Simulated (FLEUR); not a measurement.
## TiPd: 7 runs along one coordinate

System: TiPd (2 atoms in the cell).
Method: Kohn-Sham DFT of a periodic cell, PBE, all-electron, no spin polarisation (FLEUR MaX-R8.1 (later development tree)).

The 7 runs differ only in the geometry, by an even scaling of the cell at fixed fractional positions. The structure derives from an entry of the Crystallography Open Database.

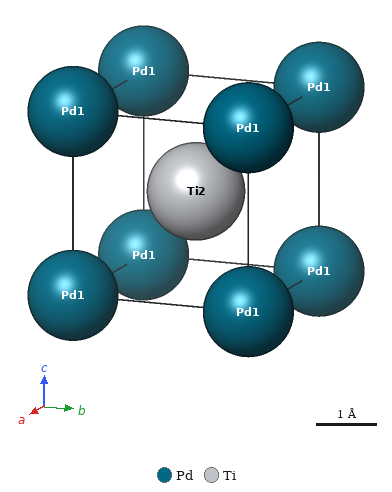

Figure 1. The structure of run 4 (spheres-only view of the cell of the calculation, seen slightly off an axis; atoms are numbered from 1 in the order of the input). An atom can appear more than once, as a periodic image.

**Input of run 4**
```
<?xml version="1.0" encoding="UTF-8" standalone="no"?>
<fleurInput fleurInputVersion="0.39">
   <comment>
      TiPd                                                                                                
   </comment>
   <calculationSetup>
      <cutoffs Kmax="4.56" Gmax="14.1" GmaxXC="14.1" numbands="0"/>
      <scfLoop itmax="60" minDistance="0.00001" maxIterBroyd="15" imix="Anderson" alpha="0.05" precondParam="0.0" spinf="2.0" sdNocoIR="T"/>
      <coreElectrons ctail="T" frcor="F" kcrel="0" coretail_lmax="0"/>
      <xcFunctional name="pbe" relativisticCorrections="F"/>
      <magnetism jspins="1"/>
      <soc l_soc="F" theta="0.0" phi="0.0" spav="F"/>
      <expertModes spex="0" secvar="F"/>
      <geometryOptimization l_f="T" forcealpha="1.0" forcemix="BFGS" epsdisp="0.0005" epsforce="0.0002"/>
      <ldaU l_linMix="F" mixParam="0.05" spinf="1.0"/>
   </calculationSetup>
   <cell>
      <bzIntegration valenceElectrons="30.0" mode="hist" fermiSmearingEnergy="0.00183747">
         <kPointListSelection listName="default-1"/>
         <!-- k-points included here -->
         <xi:include xmlns:xi="http://www.w3.org/2001/XInclude" href="kpts.xml"> </xi:include>
      </bzIntegration>
      <!-- symmetry operations included here -->
      <xi:include xmlns:xi="http://www.w3.org/2001/XInclude" href="sym.xml"> </xi:include>
      <bulkLattice scale="1.0">
         <bravaisMatrix>
            <row-1>    6.0093290762280001     0.0000000000000000     0.0000000000000000</row-1>
            <row-2>    0.0000000000000000     6.0093290762280001     0.0000000000000000</row-2>
            <row-3>    0.0000000000000000     0.0000000000000000     6.0093290762280001</row-3>
         </bravaisMatrix>
      </bulkLattice>
   </cell>
   <atomSpecies>
      <species name="Palladium (Pd)" element="Pd" atomicNumber="46">
         <mtSphere radius="2.53" gridPoints="863" logIncrement="0.015"/>
         <atomicCutoffs lmax="10" lnonsphr="10"/>
         <electronConfig flipSpins="F">
            <coreConfig>(1s1/2) (2s1/2) (2p1/2) (2p3/2) (3s1/2) (3p1/2) (3p3/2) (3d3/2) (3d5/2)</coreConfig>
            <valenceConfig>(4s1/2) (4p1/2) (4p3/2) (5s1/2) (4d3/2) (4d5/2)</valenceConfig>
            <stateOccupation state="(5s1/2)" spinUp="0.500000" spinDown="0.500000"/>
            <stateOccupation state="(4d3/2)" spinUp="1.800000" spinDown="1.800000"/>
            <stateOccupation state="(4d5/2)" spinUp="2.700000" spinDown="2.700000"/>
         </electronConfig>
         <energyParameters s="5" p="5" d="4" f="4"/>
         <lo type="SCLO" l="0" n="4" eDeriv="0"/>
         <lo type="SCLO" l="1" n="4" eDeriv="0"/>
         <lo type="SCLO" l="1" n="4" eDeriv="1"/>
         <lo type="SCLO" l="2" n="4" eDeriv="2"/>
         <lo type="SCLO" l="3" n="4" eDeriv="2"/>
      </species>
      <species name="Titanium (Ti)" element="Ti" atomicNumber="22">
         <mtSphere radius="2.15" gridPoints="731" logIncrement="0.016"/>
         <atomicCutoffs lmax="9" lnonsphr="9"/>
         <electronConfig flipSpins="F">
            <coreConfig>(1s1/2) (2s1/2) (2p1/2) (2p3/2)</coreConfig>
            <valenceConfig>(3s1/2) (3p1/2) (3p3/2) (4s1/2) (3d3/2) (3d5/2)</valenceConfig>
            <stateOccupation state="(3d3/2)" spinUp="0.400000" spinDown="0.400000"/>
            <stateOccupation state="(3d5/2)" spinUp="0.600000" spinDown="0.600000"/>
         </electronConfig>
         <energyParameters s="4" p="4" d="3" f="4"/>
         <lo type="SCLO" l="0" n="3" eDeriv="0"/>
         <lo type="SCLO" l="1" n="3" eDeriv="0"/>
         <lo type="SCLO" l="1" n="3" eDeriv="1"/>
         <lo type="SCLO" l="2" n="3" eDeriv="2"/>
         <lo type="SCLO" l="3" n="4" eDeriv="2"/>
      </species>
   </atomSpecies>
   <atomGroups>
      <atomGroup species="Palladium (Pd)">
         <relPos label="                   1">.0000000000 .0000000000 .0000000000</relPos>
         <force calculate="T" relaxXYZ="TTT"/>
      </atomGroup>
      <atomGroup species="Titanium (Ti)">
         <relPos label="                   2">1.000/2.000 1.000/2.000 1.000/2.000</relPos>
         <force calculate="T" relaxXYZ="TTT"/>
      </atomGroup>
   </atomGroups>
   <output dos="F" band="F" slice="F">
      <checks vchk="F" cdinf="F"/>
      <bandDOS minEnergy="-.5*Htr" maxEnergy="0.5*Htr" sigma="0.015" storeEVData="T"/>
      <vacuumDOS vacdos="F" integ="F" star="F" nstars="0" locx1="0.0" locy1="0.0" locx2="0.0" locy2="0.0" nstm="0" tworkf="0.0"/>
      <unfoldingBand unfoldBand="F" supercellX="1" supercellY="1" supercellZ="1"/>
      <plotting iplot="0" polar="F">
         <plot TwoD="T" vec1="  1.0  0.0  0.0" vec2="  0.0  1.0  0.0" vec3="  0.0  0.0  1.0" zero="  0.0  0.0  0.0" file="plot"/>
      </plotting>
      <chargeDensitySlicing numkpt="0" minEigenval="0.0" maxEigenval="0.0" nnne="0" pallst="F"/>
      <specialOutput eonly="F"/>
      <moessbauerParams electricFieldGradient="T" isomerShift="T" coreHyperfine="T" valenceHyperfine="T"/>
      <magneticCircularDichroism mcd="F" energyLo="-10.0" energyUp="0.0"/>
   </output>
  <!-- We include the file relax.xml here to enable relaxations (see documentation) -->
  <xi:include xmlns:xi="http://www.w3.org/2001/XInclude" href="relax.xml"> <xi:fallback/> </xi:include>
</fleurInput>
```

Command:
```bash
inpgen -f crystal.txt -profile fastHighL; fleur_MPI
```

Run 2 has the same physical settings and fractional positions; its lattice vectors (Å) are:
```
   3.137022    0.000000    0.000000
   0.000000    3.137022    0.000000
   0.000000    0.000000    3.137022
```

**Results, with one run withheld**

```csv
run,volume per atom (Å³),"free energy per atom, from the lowest run given (meV)"
1,15.114,27.55
2,15.436,?
3,15.757,2.20
4,16.079,0.00
5,16.400,3.86
6,16.722,13.10
7,17.043,27.12
```

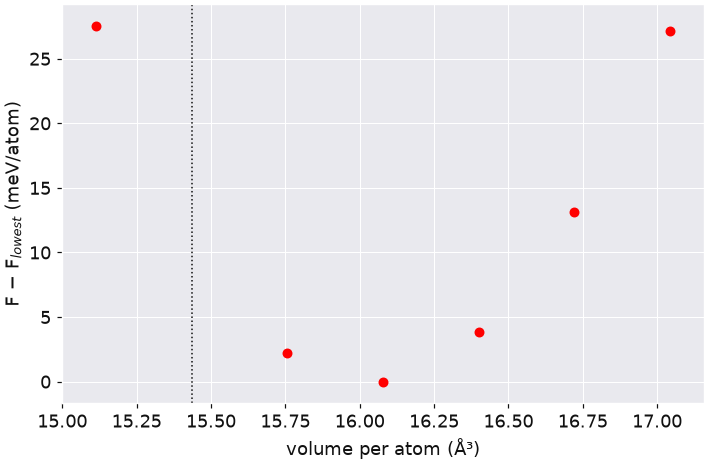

Figure 2. Free energy per atom of the runs given; the dotted line marks run 2.

Fit the runs given and predict run 2.

A cubic polynomial in V^(−2/3) (the Birch–Murnaghan form), fitted to the 6 runs given, misses them by at most 0.01 meV per atom. With x = V^(−2/3) − 0.15642 Å⁻², it reads F = 0.47767 − 1218.6 x + 6.882e+05 x² + 1.2574e+06 x³ (meV per atom). At run 2 it gives 11.09 meV per atom, and the run itself gives 11.11. The fit has its minimum at 16.029 Å³ per atom, where V d²F/dV² gives 152 GPa: the bulk modulus at this level, since symmetry fixes the shape and the positions.

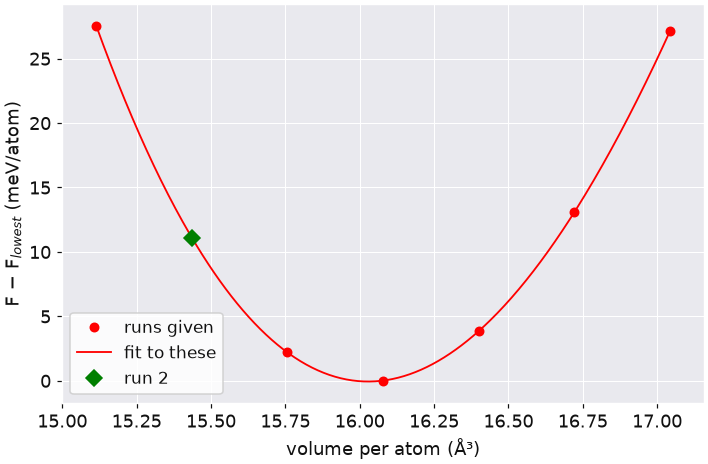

Figure 3. The fit and the withheld run.

**Output (run 2)**
```
Welcome to FLEUR        (www.flapw.de)
      MaX-Release 8.1          (www.max-centre.eu)

 ========== k-point set info ==========
 Selected k-point list: default-1
 k-point list type: mesh
 8 x 8 x 8
 Number of k points: 35

 ------------Calculation Setup---------------------------
 Number of MPI-tasks      :            1
 Number of PE/node        :            1
 Number of OMP-threads    :            1
 Most efficient MPI parallelization for:
           1           5           7          35
 Additional eigenvalue parallelization possible
 Number of basis functions:          426
 Approximate size of matrices (H+S) per k-point:         0.003 GB
 --------------------------------------------------------

 Iteration:     1   Distance:      16.94587127 me/bohr^3

 Iteration:     2   Distance:      12.53961515 me/bohr^3

 Iteration:     3   Distance:       6.63806372 me/bohr^3

 Iteration:     4   Distance:       4.11628292 me/bohr^3

 Iteration:     5   Distance:       4.89615613 me/bohr^3

 Iteration:     6   Distance:       2.49496177 me/bohr^3

 Iteration:     7   Distance:       0.76726180 me/bohr^3

 Iteration:     8   Distance:       0.38072951 me/bohr^3

 Iteration:     9   Distance:       0.18868922 me/bohr^3

 Iteration:    10   Distance:       0.08066455 me/bohr^3

 Iteration:    11   Distance:       0.03658845 me/bohr^3

 Iteration:    12   Distance:       0.00222183 me/bohr^3

 Iteration:    13   Distance:       0.00233413 me/bohr^3

 Iteration:    14   Distance:       0.00028194 me/bohr^3

 Iteration:    15   Distance:       0.00005425 me/bohr^3

 Iteration:    16   Distance:       0.00004580 me/bohr^3

 Iteration:    17   Distance:       0.00002832 me/bohr^3

 Iteration:    18   Distance:       0.00001075 me/bohr^3

 Iteration:    19   Distance:       0.00000364 me/bohr^3

 ********************************************************************
 Run finished successfully
 Stop message:
   all done
 ********************************************************************
```

Wall-clock times with 2 atoms in the input: PBE equation of state (6 runs), 36 to 39 s each; PBE single point, 61 s. They ran on one thread of AMD EPYC 9R14 (Zen 4). The times give a sense of scale, and aren't a controlled comparison. The hosts were shared with other jobs.
